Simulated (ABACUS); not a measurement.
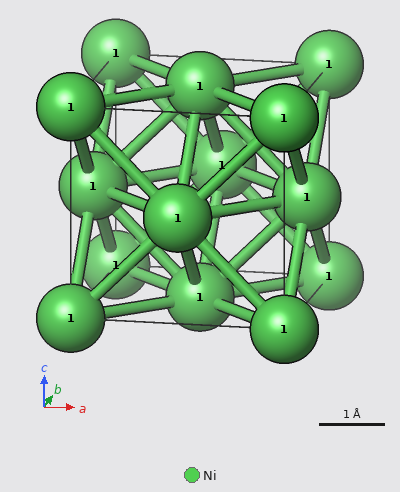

Fig. 1: The structure (ball-and-stick view of the cell 4 times as large as that of the calculation, set on its symmetry axes, seen slightly off an axis; atoms are numbered from 1 in the order of the input). Near neighbours in the crystal (not all of them lie inside the picture): Ni has 12 Ni at 2.41 Å.

Ni: single-point calculation at one volume of an equation of state (part 1 of 2)

System: Ni (1 atom in the cell).
Method: Kohn-Sham DFT of a periodic cell, LDA-PW92, PseudoDojo NC SR 0.4.1 LDA stringent, spin-polarised (ABACUS 3.10.1).

The structure derives from a Materials Project entry. It belongs to a series of runs on one base structure; here: volume scaled by 0.94.

Input
```
INPUT_PARAMETERS
suffix              Ni
calculation         scf
basis_type          pw
pseudo_dir          ./
symmetry            1
dft_functional      LDA_X+LDA_C_PW
ecutwfc             105
pseudo_rcut         10
nspin               2
nbands              14
ks_solver           dav
smearing_method     fd
smearing_sigma      0.00367493
scf_thr             1e-08
scf_nmax            100
mixing_type         broyden
mixing_beta         0.4
cal_force           1
cal_stress          1
kpar                4
```

File STRU
```
ATOMIC_SPECIES
Ni 58.6934 Ni.upf

LATTICE_CONSTANT
1.8897261246

LATTICE_VECTORS
0.0000000000 1.7021023080 1.7021023080
1.7021023080 0.0000000000 1.7021023080
1.7021023080 1.7021023080 0.0000000000

ATOMIC_POSITIONS
Cartesian

Ni
0.0
1
0.0000000000 0.0000000000 0.0000000000 1 1 1 mag 1
```

File KPT
```
K_POINTS
0
Gamma
10 10 10 0 0 0
```

Launch command:
```bash
OMP_NUM_THREADS=1 mpirun -np 4 abacus > log
```

Output
```
ABACUS v3.10.1

               Atomic-orbital Based Ab-initio Computation at UStc

 ------------------------------------------------------------------------------------

 READING GENERAL INFORMATION
                           global_out_dir = OUT.Ni/
                           global_in_card = INPUT
                               pseudo_dir = ./
                              orbital_dir =
                                    DSIZE = 4
                                    GSIZE = 1

 READING UNITCELL INFORMATION
                                    ntype = 1
                  lattice constant (Bohr) = 1.88973
              lattice constant (Angstrom) = 1

 READING ATOM TYPE 1
                               atom label = Ni
                      L=0, number of zeta = 1
                      L=1, number of zeta = 1
                      L=2, number of zeta = 1
             number of atom for this type = 1
               magnetization of element 1 = 1

                        TOTAL ATOM NUMBER = 1
CARTESIAN COORDINATES ( UNIT =       1.889726124600 Bohr ).
    atom                   x                   y                   z     mag                  vx                  vy                  vz
tauc_Ni1            0.0000000000        0.0000000000        0.0000000000  1.0000        0.0000000000        0.0000000000        0.0000000000

                          Volume (Bohr^3) = 66.5554
                             Volume (A^3) = 9.86249

 Lattice vectors: (Cartesian coordinate: in unit of a_0)
                   +0             +1.7021             +1.7021
              +1.7021                  +0             +1.7021
              +1.7021             +1.7021                  +0
 Reciprocal vectors: (Cartesian coordinate: in unit of 2 pi/a_0)
            -0.293754           +0.293754           +0.293754
            +0.293754           -0.293754           +0.293754
            +0.293754           +0.293754           -0.293754
 The esolver type has been set to : ksdft_pw

                PAO radial cut off (Bohr) = 10

 Read in pseudopotential file is Ni.upf
                     pseudopotential type = NC
          exchange-correlation functional = SLA PW NOGXNOGC
                 nonlocal core correction = 1
                        valence electrons = 18
                                     lmax = 2
                           number of zeta = 4
                     number of projectors = 6
                           L of projector = 0
                           L of projector = 0
                           L of projector = 1
                           L of projector = 1
                           L of projector = 2
                           L of projector = 2
 XC functional updated to : LDA_X+LDA_C_PW
          exchange-correlation functional = LDA_X+LDA_C_PW
     initial pseudo atomic orbital number = 10
 The readin total magnetization is 1

 SETUP THE ELECTRONS NUMBER
            electron number of element Ni = 18
      total electron number of element Ni = 18
            AUTOSET number of electrons:  = 18
                           occupied bands = 9
                                   NBANDS = 14
                                   NLOCAL = 9

%%%%%%%%%%%%%%%%%%%%%%%%%%%%%%%%%%%%%%%%%%%%%%%%%%%%%%%%%%%%%%%%%%%%%%%%%%%%%%%%%%%%%%%%%%%%%%%%%%%%%%%%%%
 Warning: the number of valence electrons in pseudopotential > 10 for Ni: [Ar] 3d8 4s2
 Pseudopotentials with additional electrons can yield (more) accurate outcomes, but may be less efficient.
 If you're confident that your chosen pseudopotential is appropriate, you can safely ignore this warning.
%%%%%%%%%%%%%%%%%%%%%%%%%%%%%%%%%%%%%%%%%%%%%%%%%%%%%%%%%%%%%%%%%%%%%%%%%%%%%%%%%%%%%%%%%%%%%%%%%%%%%%%%%%

 SETUP THE PLANE WAVE BASIS
 energy cutoff for charge/potential (unit:Ry) = 420
            fft grid for charge/potential = [ 30, 30, 30 ]
                        fft grid division = [ 1, 1, 1 ]
        big fft grid for charge/potential = [ 30, 30, 30 ]
                                     nbxx = 27000
                                     nrxx = 27000

 SETUP PLANE WAVES FOR CHARGE/POTENTIAL
                    number of plane waves = 9721
                         number of sticks = 595

 PARALLEL PW FOR CHARGE/POTENTIAL
     PROC   COLUMNS(POT)             PW
        1            595           9721
 --------------- sum -------------------
        1            595           9721
                            number of |g| = 150
                                  max |g| = 37.9683
                                  min |g| = 0

----------- Double Check Mixing Parameters Begin ------------
mixing_type: broyden
mixing_beta: 0.4
mixing_gg0: 1
mixing_gg0_min: 0.1
mixing_beta_mag: 1.6
mixing_gg0_mag: 0
mixing_ndim: 8
----------- Double Check Mixing Parameters End ------------

 LATTICE VECTORS: (CARTESIAN COORDINATE: IN UNIT OF A0)
                   +0             +1.7021             +1.7021
              +1.7021                  +0             +1.7021
              +1.7021             +1.7021                  +0
                       right hand lattice = 1
                                   NORM_A = 2.40714
                                   NORM_B = 2.40714
                                   NORM_C = 2.40714
                           ALPHA (DEGREE) = 60
                           BETA  (DEGREE) = 60
                           GAMMA (DEGREE) = 60

 The lattice vectors have been changed (STRU_SIMPLE.cif)

(for optimal symmetric configuration:)
                             BRAVAIS TYPE = 3
                     BRAVAIS LATTICE NAME = 03. Cubic F (face-centered)
                                    ibrav = 3
                                    IBRAV = 3
                                  BRAVAIS = FACE CENTERED CUBIC
                       LATTICE CONSTANT A = 3.4042
Original cell was already a primitive cell.
                        ROTATION MATRICES = 48
              PURE POINT GROUP OPERATIONS = 48
                   SPACE GROUP OPERATIONS = 48
                              POINT GROUP = O_h
               POINT GROUP IN SPACE GROUP = O_h

 SETUP K-POINTS
                                    nspin = 2
                   Input type of k points = Monkhorst-Pack(Gamma)
                                   nkstot = 1000
                       right hand lattice = 1
(for reciprocal lattice: )
                             BRAVAIS TYPE = 2
                     BRAVAIS LATTICE NAME = 02. Cubic I (body-centered)
                                    ibrav = 2
                       right hand lattice = 1
(for k-lattice: )
                             BRAVAIS TYPE = 2
                     BRAVAIS LATTICE NAME = 02. Cubic I (body-centered)
                                    ibrav = 2
                       right hand lattice = 1
                        ROTATION MATRICES = 48
                               nkstot_ibz = 47
K-POINTS REDUCTION ACCORDING TO SYMMETRY
     IBZ    DIRECT_X    DIRECT_Y    DIRECT_Z  WEIGHT  ibz2bz
       1  0.00000000  0.00000000  0.00000000  0.0010       0
       2  0.10000000  0.10000000  0.10000000  0.0080       1
       3  0.20000000  0.20000000  0.20000000  0.0080       2
       4  0.30000000  0.30000000  0.30000000  0.0080       3
       5  0.40000000  0.40000000  0.40000000  0.0080       4
       6  0.50000000  0.50000000  0.50000000  0.0040       5
       7  0.10000000  0.10000000  0.00000000  0.0060      11
       8  0.20000000  0.20000000  0.10000000  0.0240      12
       9  0.30000000  0.30000000  0.20000000  0.0240      13
      10  0.40000000  0.40000000  0.30000000  0.0240      14
      11  0.50000000  0.50000000  0.40000000  0.0240      15
      12  0.50000000  0.40000000  0.40000000  0.0240      16
      13  0.40000000  0.30000000  0.30000000  0.0240      17
      14  0.30000000  0.20000000  0.20000000  0.0240      18
      15  0.10000000  0.10000000  0.20000000  0.0120      19
      16  0.20000000  0.20000000  0.00000000  0.0060      22
      17  0.30000000  0.30000000  0.10000000  0.0240      23
      18  0.40000000  0.40000000  0.20000000  0.0240      24
      19  0.50000000  0.50000000  0.30000000  0.0240      25
      20 -0.40000000  0.40000000  0.40000000  0.0240      26
      21  0.50000000  0.30000000  0.30000000  0.0240      27
      22  0.40000000  0.20000000  0.20000000  0.0120      28
      23  0.30000000  0.30000000  0.00000000  0.0060      33
      24  0.40000000  0.40000000  0.10000000  0.0240      34
      25  0.50000000  0.50000000  0.20000000  0.0240      35
      26 -0.30000000  0.40000000  0.40000000  0.0240      36
      27 -0.40000000  0.30000000  0.30000000  0.0120      37
      28  0.40000000  0.40000000  0.00000000  0.0060      44
      29  0.50000000  0.50000000  0.10000000  0.0240      45
      30 -0.20000000  0.40000000  0.40000000  0.0120      46
[... 17 further k points ...]

                               nkstot now = 47
[... K-POINTS DIRECT COORDINATES: 47 rows ...]

           k-point number in this process = 12
       minimum distributed K point number = 11
[... stars of the k points ...]
                             nks(nspin=2) = 24
                          nkstot(nspin=2) = 94

[... K-POINTS CARTESIAN COORDINATES: 24 rows ...]

[... K-POINTS DIRECT COORDINATES: 24 rows ...]

 SETUP PLANE WAVES FOR WAVE FUNCTIONS
     energy cutoff for wavefunc (unit:Ry) = 105
              fft grid for wave functions = [ 30, 30, 30 ]
                    number of plane waves = 1471
                         number of sticks = 169

 PARALLEL PW FOR WAVE FUNCTIONS
     PROC   COLUMNS(POT)             PW
        1            169           1471
 --------------- sum -------------------
        1            169           1471

 SETUP NONLOCAL PSEUDOPOTENTIALS IN PLANE WAVE BASIS
 Ni non-local projectors:
 projector 1 L=0
 projector 2 L=0
 projector 3 L=1
 projector 4 L=1
 projector 5 L=2
 projector 6 L=2
      TOTAL NUMBER OF NONLOCAL PROJECTORS = 18

 Init Non-Local PseudoPotential table :
 Init Non-Local-Pseudopotential done.

                                     npwx = 1243

 Make real space PAO into reciprocal space.
       max mesh points in Pseudopotential = 1001
     dq(describe PAO in reciprocal space) = 0.01
                                    max q = 1234

 number of pseudo atomic orbitals for Ni is 4
WARNING: norm of atomic wavefunction # 4 of atomic type Ni is 0.999957, renormalized

 -------------------------------------------
 SELF-CONSISTENT
 -------------------------------------------
                                 init_chg = atomic

 PW ALGORITHM --------------- ION=   1  ELEC=   1--------------------------------
 Notice: Threshold on eigenvalues was too large.
 hsover_error=0.18 > DRHO=0.0050274
 Origin diag ethr = 0.01
 New diag ethr = 2.793e-05
          total magnetism (Bohr mag/cell) = 0.726482
       absolute magnetism (Bohr mag/cell) = 0.752646
                        nelec for spin up = 9.36324
                      nelec for spin down = 8.63676

 Density error is 0.00513201086241
                          Error Threshold = 2.79300274404e-05
----------------------------------------------------------
     Energy           Rydberg                 eV
```
